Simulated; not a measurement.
# Bands of CsCl along high-symmetry lines

CsCl in the cubic space group Pm3̄m; a = 4.123 Å. The bands below were computed with PBEsol (a plane-wave cutoff of 420 eV and 6 × 6 × 6 k-points). Dots are the computed points. Zero is the top of the valence band.

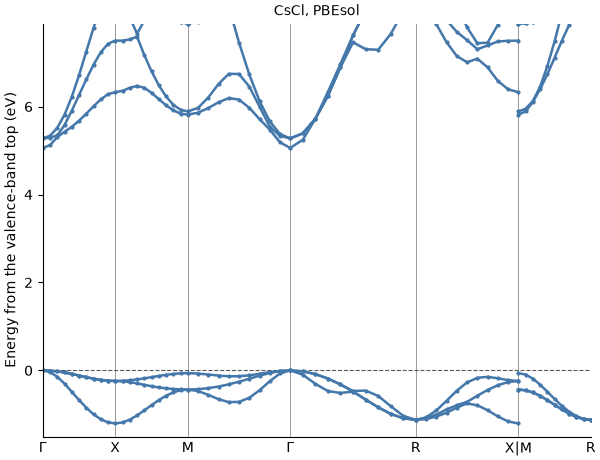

Both band edges lie at Γ on this path. The smallest gap on the path, 5.06 eV, is a vertical one to within 0.01 eV. The uppermost set of filled bands, three in number, spans 1.2 eV on these lines. PBEsol as a rule gives too small a gap, so the measured one is probably larger. Spin–orbit coupling isn't included.

The run (SCF, optical response and bands, PBEsol, CsCl, 2 atoms, k-mesh 6×6×6, cutoff 420 eV, dense mesh 8×8×8) took 6.5 s on 4 threads of Arm Neoverse V1, shared host.
